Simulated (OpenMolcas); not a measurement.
## Multiconfigurational calculation, with input and output: V⁴⁺

V⁴⁺, among 6 point charges of −2 e at 2.38 Å, octahedron (Oh), whose field is part of the energies. Computed at this level: state-averaged CASSCF, active space 1 electron in the shell 3d, basis ANO-RCC-VTZP, DKH2 scalar Hamiltonian, spin-orbit coupling by RASSI with atomic mean-field integrals (OpenMolcas).

## Input
```
&GATEWAY
Coord
1

V 0.0 0.0 0.0
Basis=ANO-RCC-VTZP
Group=XYZ
NoMove
AngMom=0.0 0.0 0.0
AMFI
XField
3 Angstrom 0
2.380000 0.000000 0.000000 -2.000000
0.000000 2.380000 0.000000 -2.000000
0.000000 0.000000 2.380000 -2.000000
&SEWARD
&RASSCF
FileOrb=start.orb
Symmetry=1
Spin=2
nActEl=1 0 0
Inactive=3 6
Ras2=5 0
CIRoot=5 5 1
SDav=5
CIMx=300
Iter=120 100
PrWF=0.3
OrbListing=Nothing
MaxOrb=0
>>> COPY $Project.JobIph JOB001
&RASSI
NrOfJobIphs=1 5
1 2 3 4 5
IphNames
JOB001
EJob
SpinOrbit
DIPRint=1.0
SOCoupling=1000.0
Subsets=2
Property=9
'ANGMOM' 1 'ANGMOM' 2 'ANGMOM' 3 'MLTPL  1' 1 'MLTPL  1' 2 'MLTPL  1' 3
'AMFI' 1 'AMFI' 2 'AMFI' 3
SOProperty=3
'ANGMOM' 1 'ANGMOM' 2 'ANGMOM' 3
```

The file start.orb holds starting orbitals from an earlier step. A driver script formed the levels outside the program, from RASSI's spin-orbit matrix and the active-space energies, averaged over the components of each term or state.

Hardware: 1 thread of Arm Neoverse N1, 24 GiB of memory available, shared host.

Run as:
```bash
OMP_NUM_THREADS=1 MOLCAS_MEM=1689 MOLCAS_PROJECT=a pymolcas a.inp > a.log  # once for each step of the input, in one work folder
```

## Log (extracts)
```
--- SEWARD ---
Basis set label: V.ANO-RCC...6S5P3D2F1G.

      Electronic valence basis set:
      ------------------
      Associated Effective Charge  23.000000 au
      Associated Actual Charge     23.000000 au
      Nuclear Model: Point charge

      Shell  nPrim  nBasis  Cartesian Spherical Contaminant
         s      21       6        X
         p      15       5        X
         d      10       3                 X
         f       6       2                 X
         g       4       1                 X
                  Relativistic Douglas-Kroll-Hess integrals:
                    - DKH order of Hamiltonian: 2
                    - DKH order of Properties : 0
                  Atomic mean-field integrals
--- RASSCF ---
Wave function specifications:
      -----------------------------

      Number of closed shell electrons          18
      Number of electrons in active shells       1
      Max number of holes in RAS1 space          0
      Max nr of electrons in RAS3 space          0
      Number of inactive orbitals                9
      Number of active orbitals                  5
      Number of secondary orbitals              45
      Spin quantum number                      0.5
      State symmetry                             1
Orbital specifications:
      -----------------------

      Symmetry species                           1   2
                                                ag  au
      Frozen orbitals                            0   0
      Inactive orbitals                          3   6
      Active orbitals                            5   0
      RAS1 orbitals                              0   0
      RAS2 orbitals                              5   0
      RAS3 orbitals                              0   0
      Secondary orbitals                        22  23
      Deleted orbitals                           0   0
      Number of basis functions                 30  29
      Number of CSFs                             5
      Number of root(s) required                 5
      Iter CI   SX   CI       RASSCF       Energy    max ROT     max BLB   max BLB  Level Ln srch  Step   QN
          iter iter root      energy       change     param      element    value   shift minimum  type update
 Nr of preliminary CI iterations:   1
        1   1    9    0  -955.08155633    0.00E+00  -3.04E-01*   6  12 2 -5.27E-01*  0.16   0.00    SX    NO
        2   1    8    0  -955.36396366   -2.82E-01* -8.46E-03    6  15 2 -8.97E-02*  0.32   0.00    SX    NO
        3   1    7    0  -955.36892614   -4.96E-03* -4.13E-03    2  11 1 -9.44E-03*  0.29   0.00    SX    NO
        4   1    6    0  -955.36904807   -1.22E-04*  2.51E-04    3  11 1 -2.59E-03*  0.30   0.00    SX    NO
        5   1    6    0  -955.36905130   -3.23E-06* -1.31E-04    2  11 1 -2.43E-04*  0.30   0.95    QN   YES
        6   1    5    0  -955.36905139   -8.92E-08* -1.13E-05    6   9 2  2.20E-05   0.30   1.08    QN   YES
        7   1    3    0  -955.36905139   -6.10E-10  -1.29E-06    3  11 1 -1.78E-06   0.30   0.99    QN   YES
      Convergence after  7 iterations
        8   1    3    0  -955.36905139   -2.84E-12  -1.29E-06    3  11 1 -1.82E-07   0.30   0.99    QN   YES
      Natural orbitals and occupation numbers for root  1
      sym 1:  -0.000000   1.000000   0.000000  -0.000000   0.000000
      Natural orbitals and occupation numbers for root  2
      sym 1:   0.000000  -0.000000  -0.000000   1.000000   0.000000
      Natural orbitals and occupation numbers for root  3
      sym 1:   1.000000   0.000000  -0.000000   0.000000   0.000000
::    RASSCF root number  1 Total energy:   -955.37217813
::    RASSCF root number  2 Total energy:   -955.37217813
::    RASSCF root number  3 Total energy:   -955.37217813
::    RASSCF root number  4 Total energy:   -955.36436127
::    RASSCF root number  5 Total energy:   -955.36436127
--- RASSI ---
SPIN-FREE ENERGIES:
  (Shifted by EMIN (a.u.) =       -955.3721781347)

 SF State       Relative EMIN(au)   Rel lowest level(eV)    D:o, cm**(-1)      L_eff

     1             0.0000000000        0.0000000000              0.0000         2.0
     2             0.0000000000        0.0000000000              0.0000         2.0
     3             0.0000000000        0.0000000000              0.0000         2.0
     4             0.0078168617        0.2127076433           1715.6028         2.0
     5             0.0078168617        0.2127076433           1715.6028         2.0
     Dipole printing threshold changed to   1.00000000E+00
Eigenvalues of complex Hamiltonian:
   -----------------------------------
  (Shifted by EMIN (a.u.) =       -955.3721781347)

 SO State       Relative EMIN(au)   Rel lowest level(eV)    D:o, cm**(-1)     J-value

     1            -0.0007689024        0.0000000000              0.0000         1.0
     2            -0.0007689024        0.0000000000              0.0000         1.0
     3            -0.0007689024        0.0000000000              0.0000         1.7
     4            -0.0007689024        0.0000000000              0.0000         1.7
     5             0.0011051010        0.0509942289            411.2962         2.0
     6             0.0011051010        0.0509942289            411.2962         2.0
     7             0.0080332136        0.2395177772           1931.8412         1.2
     8             0.0080332136        0.2395177772           1931.8412         1.2
     9             0.0080332136        0.2395177772           1931.8412         2.2
    10             0.0080332136        0.2395177772           1931.8412         2.2
Weights of the five most important spin-orbit-free states for each spin-orbit state.

 SO State  Total energy (au)           Spin-free states, spin, and weights
 -------------------------------------------------------------------------------------------------------
    1        -0.000769       3 0.5  0.6503    1 0.5  0.1626    2 0.5  0.1626    5 0.5  0.0246    4 0.5  0.0000
    2        -0.000769       3 0.5  0.6503    1 0.5  0.1626    2 0.5  0.1626    5 0.5  0.0246    4 0.5  0.0000
    3        -0.000769       2 0.5  0.4877    1 0.5  0.4877    4 0.5  0.0246    3 0.5  0.0000    5 0.5  0.0000
    4        -0.000769       2 0.5  0.4877    1 0.5  0.4877    4 0.5  0.0246    3 0.5  0.0000    5 0.5  0.0000
    5         0.001105       2 0.5  0.3333    1 0.5  0.3333    3 0.5  0.3333    5 0.5  0.0000    4 0.5  0.0000
    6         0.001105       2 0.5  0.3333    1 0.5  0.3333    3 0.5  0.3333    5 0.5  0.0000    4 0.5  0.0000
    7         0.008033       5 0.5  0.9754    3 0.5  0.0164    1 0.5  0.0041    2 0.5  0.0041    4 0.5  0.0000
    8         0.008033       5 0.5  0.9754    3 0.5  0.0164    1 0.5  0.0041    2 0.5  0.0041    4 0.5  0.0000
    9         0.008033       4 0.5  0.9754    2 0.5  0.0123    1 0.5  0.0123    3 0.5  0.0000    5 0.5  0.0000
   10         0.008033       4 0.5  0.9754    2 0.5  0.0123    1 0.5  0.0123    3 0.5  0.0000    5 0.5  0.0000
 -------------------------------------------------------------------------------------------------------
```

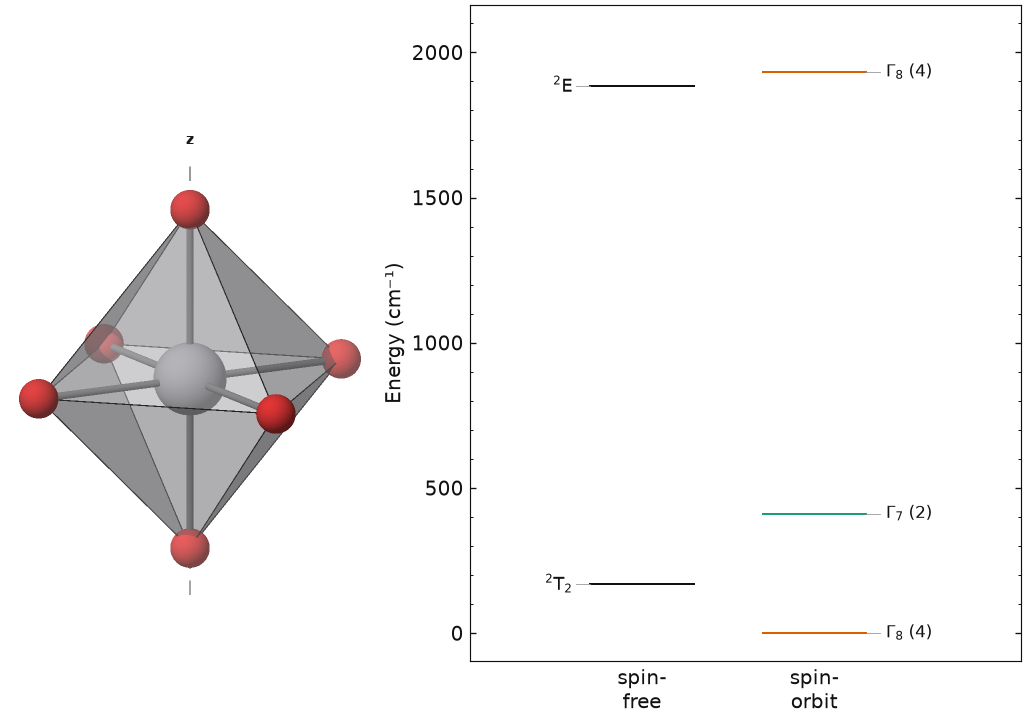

**Figure 1.** V⁴⁺ (3d) among 6 point charges of −2 e at 2.38 Å, arranged as: octahedron (Oh), with its levels. Labels give the representation in O, Td, D4 or D3 as the site allows (double group for half-integer spin) where it could be assigned and, in brackets, the degeneracy; spin-free states, where drawn, share the zero of the spin-orbit levels. The ground level is Γ₈, 4-fold degenerate, 100 % from states of spin multiplicity 2. The next level lies at 411 cm⁻¹ (Γ₇). The lowest spin-free state is ²T₂, from the free-ion D term; of the same spin there follows at 1,720 cm⁻¹ (²E) above it. A ligand-field fit to the spin-free states gives |10Dq| = 1,720 cm⁻¹.

## Key numbers

| quantity | value |
| --- | --- |
| outcome | converged |
| energy of the lowest spin-free term | −955.37218 hartree |
| energy of the lowest spin-orbit level | −955.37295 hartree |
| largest spread among components of a term | 0.0 cm⁻¹ |
| wall time | 2.4 s |

## Notes

Limits: point charges lack covalency, field too small at true ligand charges.
